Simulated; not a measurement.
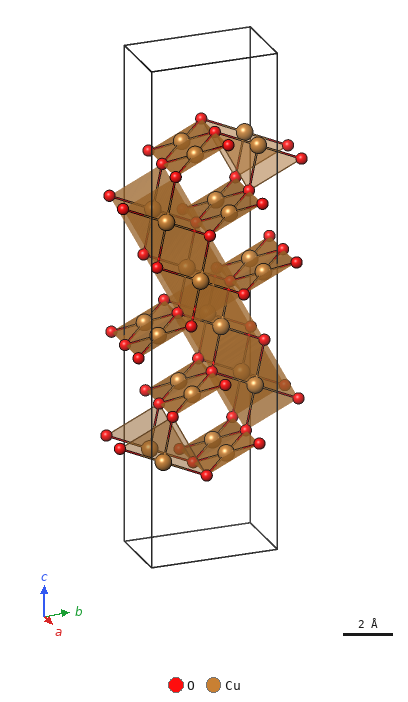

Fig. 1: The input geometry (polyhedral view of the 2 × 1 repeat of the cell, with the vacuum cut short, seen slightly off an axis; polyhedra are completed across the faces of the cell).

## Single-point calculation, with input and output: CuO (part 1 of 2)

- system: CuO (slab, 24 atoms in the cell)
- method: DFT PBEsol, scalar-relativistic, plane waves, PAW, no spin polarisation

The structure derives from an entry of the Crystallography Open Database. Figures and captions count atoms from 1; the log counts them from 0 in places.

## The program's output
```
Engine: dft, aarch64-unknown-linux-gnu
Pseudopotentials: kind: paw
Pseudopotential: O, paw, valence charge 6, recommended cutoff 420 eV (normal), O.paw
Pseudopotential: Cu, paw, valence charge 19, recommended cutoff 420 eV (normal), Cu.paw
Functional definition: PBEsol
  exchange = pbesol_x
  correlation = pbesol_c
Crystal: 24 atoms, lattice volume = 488.849 Å³
Basis set: ecut = 420 eV, 9515 PW (Γ), exchange–correlation on 40×90×400 points (8 copies of the dense FFT grid, shifted against one another)
Bands: 180, of which v1, the nominal top of the filled ones, is band 150 counted from 1 (149 counted from 0)
Symmetry: 1 space group operations
k-points: 40 of 78 (time reversal used)
Non-local potential: O, projectors of the file, l = 0: 2, l = 1: 2, l = 2: 1
Non-local potential: Cu, projectors of the file, l = 0: 3, l = 1: 2, l = 2: 3, l = 3: 1
PAW form: soft (Blöchl's): semilocal exchange-correlation on the pseudo side does not see the compensation charge
PAW frozen core: O, regenerated for the run's functional, and the local potential with it (the file was generated under x = pbe(κ = 0.804, μ = 0.2195149727645171), c = pbe(β = 0.06672455060314922))
PAW frozen core: Cu, regenerated for the run's functional, and the local potential with it (the file was generated under x = pbe(κ = 0.804, μ = 0.2195149727645171), c = pbe(β = 0.06672455060314922))
PAW one-centre angular grid: O, 110 points (default); XC on 64 Gauss nodes
PAW one-centre angular grid: Cu, 590 points (default); XC on 64 Gauss nodes
Initial density: superposition of atomic densities (neutral atoms: chi_scale 0, normalization atom), corrected by the library's trained network
Initial wavefunctions: pseudopotential atomic-orbital guess
Functional: x = pbesol(κ = 0.804, μ = 0.12345679012345678), c = pbesol(β = 0.046)
SCF iter   1: F=—  HF=-85777.578767 eV  |F-HF|=—  |Δ(HF+E_count)|=         —  Δρ=1.60e-2  dr2=2.66e0  ethr=1.77e-3  p=-0.000 e·Å  D=-4.51e-13 V/Å  ΔV_dip=0.00 eV  dr2_dipole=6.95e-7  V_vac-E_F(+/−)=5.65/5.65 eV  ⟨swp⟩=6.4  Hψ=27242  notcnv=0  defer=453
efield: sawtooth ramp at fractional position 0.9500 (placed from the atoms, in the widest stretch of the axis that holds none; the zero of the levels goes with the place), width 0.1000; the density the first Hamiltonian is built on has a dipole p = -0.000 e·Å; the dipole correction subtracts the counter field D = -4.51e-13 V/Å, which shifts the + side's vacuum level by +0.00 eV against the − side's; the planar-averaged density in the ramp window peaks in size at 5.5e-5 e/Å³
preconditioner: auto → LDOS  [metal: Δε(μ)=0.011 eV  Ē_g=10.359 eV  σ=0.100 eV  W_gap=0.06  n_scr=140 (ndim 8)  ℏωp=24.0 eV  f_vac=0.463  D(μ)=13.55/eV (n_scr^D=78)  β→1.0]
SCF iter   2: F=—  HF=-85777.706808 eV  |F-HF|=—  |Δ(HF+E_count)|=   1.28e-1  Δρ=2.04e-2  dr2=1.11e0  ethr=8.87e-4  p=0.000 e·Å  D=4.16e-5 V/Å  ΔV_dip=-0.00 eV  dr2_dipole=8.95e-8  V_vac-E_F(+/−)=5.71/5.72 eV  ⟨swp⟩=2.1  Hψ=12400  notcnv=0  defer=792
SCF iter   3: F=—  HF=-85777.379223 eV  |F-HF|=—  |Δ(HF+E_count)|=   3.28e-1  Δρ=5.25e-3  dr2=7.74e-2  ethr=3.71e-4  p=0.000 e·Å  D=1.83e-5 V/Å  ΔV_dip=-0.00 eV  dr2_dipole=1.40e-6  V_vac-E_F(+/−)=5.61/5.61 eV  ⟨swp⟩=2.0  Hψ=10348  notcnv=0  defer=792
SCF iter   4: F=—  HF=-85777.368685 eV  |F-HF|=—  |Δ(HF+E_count)|=   1.05e-2  Δρ=2.05e-3  dr2=1.47e-2  ethr=2.58e-5  p=0.000 e·Å  D=1.26e-5 V/Å  ΔV_dip=-0.00 eV  dr2_dipole=4.13e-6  V_vac-E_F(+/−)=5.59/5.59 eV  ⟨swp⟩=2.0  Hψ=10340  notcnv=0  defer=789
SCF iter   5: F=—  HF=-85777.368008 eV  |F-HF|=—  |Δ(HF+E_count)|=   6.77e-4  Δρ=1.38e-3  dr2=6.88e-3  ethr=4.89e-6  p=-0.000 e·Å  D=-7.24e-6 V/Å  ΔV_dip=0.00 eV  dr2_dipole=6.45e-6  V_vac-E_F(+/−)=5.57/5.57 eV  ⟨swp⟩=2.0  Hψ=10206  notcnv=0  defer=789
SCF iter   6: F=—  HF=-85777.367315 eV  |F-HF|=—  |Δ(HF+E_count)|=   6.92e-4  Δρ=4.66e-4  dr2=1.02e-3  ethr=2.29e-6  p=-0.000 e·Å  D=-1.09e-6 V/Å  ΔV_dip=0.00 eV  dr2_dipole=4.51e-8  V_vac-E_F(+/−)=5.57/5.57 eV  ⟨swp⟩=1.9  Hψ=8571  notcnv=0  defer=779
SCF iter   7: F=—  HF=-85777.367582 eV  |F-HF|=—  |Δ(HF+E_count)|=   2.67e-4  Δρ=1.67e-4  dr2=1.54e-4  ethr=3.39e-7  p=-0.000 e·Å  D=-4.17e-6 V/Å  ΔV_dip=0.00 eV  dr2_dipole=1.69e-7  V_vac-E_F(+/−)=5.57/5.57 eV  ⟨swp⟩=2.0  Hψ=8681  notcnv=0  defer=775
SCF iter   8: F=—  HF=-85777.367695 eV  |F-HF|=—  |Δ(HF+E_count)|=   1.13e-4  Δρ=8.56e-5  dr2=3.55e-5  ethr=5.13e-8  p=0.000 e·Å  D=9.73e-7 V/Å  ΔV_dip=-0.00 eV  dr2_dipole=1.51e-8  V_vac-E_F(+/−)=5.57/5.57 eV  ⟨swp⟩=2.0  Hψ=8840  notcnv=0  defer=775
SCF iter   9: F=—  HF=-85777.367112 eV  |F-HF|=—  |Δ(HF+E_count)|=   5.83e-4  Δρ=4.24e-5  dr2=7.63e-6  ethr=1.18e-8  p=-0.000 e·Å  D=-8.80e-7 V/Å  ΔV_dip=0.00 eV  dr2_dipole=1.43e-8  V_vac-E_F(+/−)=5.57/5.57 eV  ⟨swp⟩=1.9  Hψ=8331  notcnv=0  defer=775
SCF iter  10: F=—  HF=-85777.367117 eV  |F-HF|=—  |Δ(HF+E_count)|=   5.60e-6  Δρ=1.67e-5  dr2=1.13e-6  ethr=2.54e-9  p=0.000 e·Å  D=3.34e-7 V/Å  ΔV_dip=-0.00 eV  dr2_dipole=6.41e-9  V_vac-E_F(+/−)=5.57/5.57 eV  ⟨swp⟩=1.7  Hψ=7745  notcnv=0  defer=775
SCF iter  11: F=—  HF=-85777.367118 eV  |F-HF|=—  |Δ(HF+E_count)|=   8.07e-7  Δρ=6.48e-6  dr2=2.11e-7  ethr=3.78e-10  p=-0.000 e·Å  D=-9.26e-8 V/Å  ΔV_dip=0.00 eV  dr2_dipole=3.34e-10  V_vac-E_F(+/−)=5.57/5.57 eV  ⟨swp⟩=2.0  Hψ=8432  notcnv=0  defer=775
SCF iter  12: F=-85777.367119 eV  HF=-85777.367119 eV  |F-HF|=9.23e-8  |Δ(HF+E_count)|=   5.99e-7  Δρ=3.08e-6  dr2=3.81e-8  ethr=3.33e-11  p=0.000 e·Å  D=4.07e-7 V/Å  ΔV_dip=-0.00 eV  dr2_dipole=4.00e-9  V_vac-E_F(+/−)=5.57/5.57 eV  ⟨swp⟩=19.4  Hψ=58936  notcnv=0
SCF 1 converged in 12 iterations: F = -85777.367119 eV  dr2 = 3.81e-8
  greatest PAW one-centre occupation: 1.000 electrons in one spin orbital (limit 2), on the Cu atom at site 22 (counted from 0), in its partial waves of l = 0
```

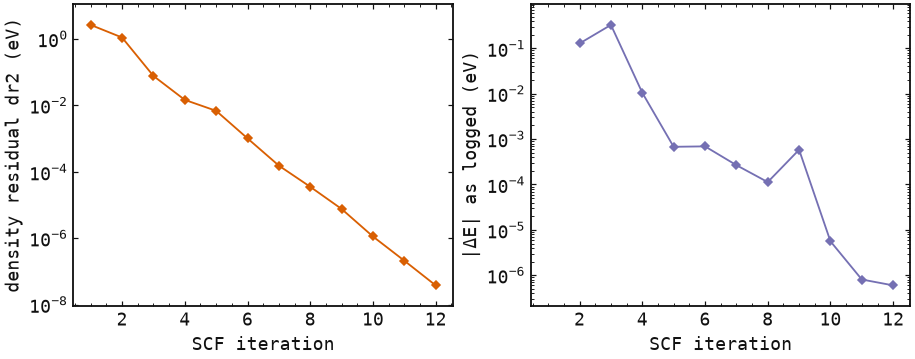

Fig. 2: Convergence of the self-consistent field: density residual dr2 and size of the energy change against the SCF iteration. The residual falls at every step.

```
WARN: The output density's exchange-correlation potential varies sharply where the density is thin. Do not read a vacuum level from v_tot or v_xc, or from such a field of the output density. On a cell that repeats whose density bears no net charge and no dipole along the vacuum's axis use v_es (v_loc + v_h of the components); under efield.dipole_correction with no amplitude use v_es + v_field, which holds any external_charges[].barrier, or the levels of the report's work_function block, which leave it out; under a non-zero efield.amplitude the vacuum is tilted and has no level; on a cell that repeats and bears such a dipole with no correction it is tilted too, and efield.dipole_correction with no amplitude gives each side of its ramp a level where efield: is served; in a cell that repeats whose density bears a net charge (total_charge, or a fill off its count) it is curved and has none; of a slab under crystal.periodic whose density bears no net charge use v_es, which has a level on each side, short of where the two are joined; of another it falls or rises all the way out and has none; of a slab beside external_charges read slab_vacuum_level instead, which it has where they leave it neutral. The grid or the basis barely resolves most such structure, and the values can differ between equally converged runs; as a rule a tighter scf.convergence.dr2_threshold does not remove it. Where the density itself ripples (under the LDA too) a higher basis.ecutwfc lessens it. The files hold the spikes' plane waves up to the density's cutoff. Files: v_tot_of_output_density and the like, and their columns of v_z.tsv (output.write_potential); v_xc_of_output_density and the like, and their columns of v_comp_z.tsv (output.write_potential_components). Measured: with its Gaussian average of σ = 0.25 Å subtracted twice, the exchange-correlation potential is over 0.1 eV at 762 of the grid points where the equally averaged density (valence and model cores) is under 1e-3 e/Å³, and 0.317 eV at the most among them, at an averaged density of 5.4e-8 e/Å³. The input density's (outcome.potential() and, of a run that writes arrays, v_tot and v_xc) is over 0.1 eV, so measured, at 453 points of its own thin density, 0.297 eV at the most. See output.write_potential in the manual, Limitations
SCF converged after 12 iterations
Free energy (F): -85777.367119 eV
Harris-Foulkes:  -85777.367119 eV  (|F-HF|=9.23e-8)
Internal energy: -85777.295643 eV  (E = F + TS)
E sigma→0 (E₀):  -85777.331381 eV
Entropy (-TS):   -0.071476 eV (-2.978 meV/atom)
Fermi energy:    3.286592 eV
Dipole field:    D = 0.000055 V/Å  (p = 0.000148 e·Å, saw-weighted, corrected)
Work function:   Φ+ = 5.5721 eV   Φ− = 5.5737 eV
Levels:          The Fermi level and band energies are counted from a zero that moves with the ramp; work functions are not
--- Per-component energies (eV) ---
  E_band       = -7825.914832
  E_kinetic    = 5643.958073
  E_local      = -595069.310229  (includes V_loc(G=0)·N_el)
  E_nonlocal   = 5278.076039
  E_hartree    = 292281.775114
  E_xc         = -1920.732837
  E_vxc        = -2477.822968  (∫ρ·V_xc dr)
  E_paw        = -21314.058176  (= ΣΔE_a)
  E_vpaw       = -5764.394495  (= ΣTr[D̂ρ^β])
  E_aug_tail   = 0.032551  (compensation charges beyond the density's cutoff)
  E_efield     = 0.000000  (sawtooth field / dipole correction)
  E_vefield    = 0.000000  (∫n·V_field dr)
  E_ewald      = 229320.065942
  E_core_change = 2.897881  (= ΣΔE_core)
  E_smearing   = -0.071476  (= −TS)
  E_closure    = -0.000000  (closes the sum)
  Σ components = -85777.367119   (vs F -85777.367119, Δ=0.00e0)
--- Forces (eV/Å), atoms counted from 1 ---
  atom   1  O     -0.00430063    -0.25417316     0.69248851
  atom   2  Cu    -0.00011001    -1.08244336    -0.42346359
  atom   3  Cu     0.00306095     0.93417658    -0.51050733
  atom   4  O      0.00198518     0.24233298    -0.59007899
  atom   5  O     -0.00394245     0.18141292     0.84136799
  atom   6  Cu     0.00062112    -0.19768497     0.07836291
  atom   7  Cu     0.00093440     0.20785090    -0.05509028
  atom   8  O     -0.00066298     0.03881866    -0.05516475
  atom   9  O      0.00005868    -0.03930433    -0.02516091
  atom  10  Cu    -0.00023178    -0.01240948     0.02544043
  atom  11  Cu    -0.00016101    -0.03884031     0.05786632
  atom  12  O      0.00037329     0.01280494     0.00884721
  atom  13  O     -0.00037326    -0.01280265    -0.00885270
  atom  14  Cu     0.00023168     0.01241009    -0.02543970
  atom  15  Cu     0.00016091     0.03883826    -0.05786437
  atom  16  O     -0.00005876     0.03930052     0.02516212
  atom  17  O      0.00066294    -0.03881714     0.05516970
  atom  18  Cu    -0.00062117     0.19768020    -0.07836766
  atom  19  Cu    -0.00093439    -0.20784441     0.05507868
  atom  20  O      0.00394232    -0.18140527    -0.84133010
  atom  21  O     -0.00198529    -0.24235428     0.59008523
  atom  22  Cu     0.00010994     1.08244282     0.42345945
  atom  23  Cu    -0.00306093    -0.93419846     0.51047130
  atom  24  O      0.00430103     0.25420495    -0.69249026
  max |Σ_I F_I| component: 1.08e-5 eV/Å
--- Stress (GPa, compression-positive) ---
       -2.251818      -0.016164       0.009003
       -0.016164      -3.421843       0.321407
        0.009003       0.321407       0.486429
  P = ⅓ Tr σ = -1.7291 GPa (-17.291 kbar)
--- Band table (eV; the first three rows and the last of 40) ---
  k-point 0: bands = ["-109.2829", "-109.2829", "-109.2803", "-109.2803", "-109.2735", "-109.2735", "-109.2616", "-109.2612", "-109.2371", "-109.2368", "-108.5871", "-108.5870", "-66.9907", "-66.9907", "-66.9511", "-66.9511", "-66.9442", "-66.9440", "-66.9369", "-66.9369", "-66.9242", "-66.9171", "-66.8974", "-66.8974", "-66.8917", "-66.8917", "-66.8862", "-66.8858", "-66.8681", "-66.8670", "-66.8451", "-66.8449", "-66.5833", "-66.5833", "-66.5694", "-66.5690", "-66.5578", "-66.5543", "-66.5506", "-66.5482",
      "-66.4344", "-66.4344", "-66.2796", "-66.2796", "-66.0492", "-66.0491", "-66.0311", "-66.0310", "-16.7884", "-16.5901", "-16.3441", "-16.1088", "-15.8965", "-15.8592", "-15.5516", "-15.4979", "-15.4217", "-15.4052", "-14.4444", "-14.4444", "-5.1930", "-4.8080", "-4.3223", "-3.8890", "-3.7957", "-3.5746", "-3.4828", "-3.3808", "-2.8673", "-2.8478", "-2.6121", "-2.5868", "-2.4773", "-2.4571", "-2.4508", "-2.4432", "-2.4099", "-2.4030", "-2.2176", "-2.2163",
      "-1.9717", "-1.5370", "-1.4253", "-1.2025", "-1.0071", "-0.7036", "-0.5411", "-0.5356", "-0.5217", "-0.3531", "-0.3405", "-0.3176", "-0.2039", "-0.1870", "-0.1522", "-0.1007", "-0.0361", "0.0077", "0.1916", "0.2085", "0.2669", "0.2726", "0.3635", "0.3735", "0.3816", "0.4129", "0.4441", "0.5165", "0.5595", "0.5755", "0.6039", "0.6604", "0.6942", "0.7008", "0.7338", "0.7494", "0.7771", "0.8069", "0.8101", "0.8353",
      "0.8492", "0.8594", "0.8922", "0.9700", "0.9705", "0.9727", "0.9967", "1.1070", "1.1658", "1.1721", "1.1925", "1.2089", "1.2505", "1.2525", "1.2551", "1.2591", "1.3000", "1.3671", "1.4502", "1.4603", "1.5485", "1.5493", "2.0027", "2.0283", "2.7485", "2.7756", "3.0142", "3.0570", "3.4092", "3.7708", "3.8358", "3.8381", "3.9371", "3.9380", "4.1736", "4.1749", "4.8257", "5.0631", "5.6062", "6.4803",
      "7.3517", "7.6007", "7.7796", "8.6326", "8.6760", "8.6947", "8.9706", "9.0054", "9.2629", "9.3784", "9.6865", "10.2253", "10.3666", "10.8553", "10.9245", "11.4373", "11.5870", "12.0260", "12.1394", "12.2745"]
```

Cost: the PBEsol single point behind this (24 atoms in its input) took 5.5 min on 2 threads of Arm Neoverse V2, with a peak memory of 2.7 GiB. The command was `dft run input.yaml --threads 2 --pin off --max-ram 5120MiB --backend cpu --events-out ev --progress --plain --runs-dir out`. The host was shared, so the time is rough. The program was a development build.
